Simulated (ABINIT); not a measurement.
# CdSe: electron bands

CdSe (space group F4̄3m, No. 216), a = 6.141 Å. The plot shows bands taken from a PBE calculation by ABINIT (a plane-wave cutoff of 1306 eV). Dots are the computed points. Zero is the top of the valence band.

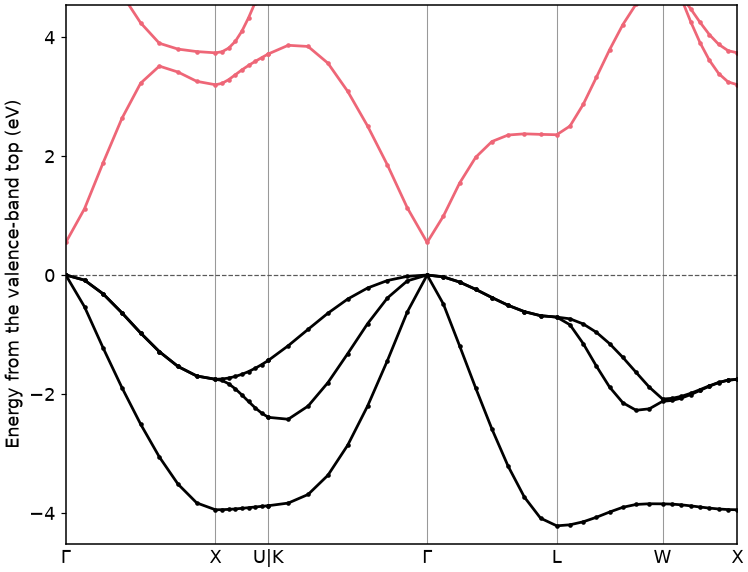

Both band edges lie at Γ on this path. The smallest gap on the path, 0.55 eV, is a vertical one to within 0.01 eV. The uppermost set of filled bands, three in number, spans 4.2 eV on these lines. Gaps from PBE tend to fall short of measured ones, often by a third or more. The run leaves out spin–orbit coupling, which splits some of these bands by up to a few tenths of an eV.

Measured cost of this study's runs, whether or not they are used above (ABINIT, PBE, CdSe, 2 atoms, cutoff 48 Ha), all on 8 MPI ranks of Intel Xeon Platinum 8259CL at 2.50GHz (Skylake/Cascade Lake), shared host:

| run | k-mesh | wall time |
| --- | --- | --- |
| SCF | 6×6×6 | 30 s |
| bands | – | 38 s |

Each time is that of one step. Some steps read the files of earlier runs, which need not all be listed here.
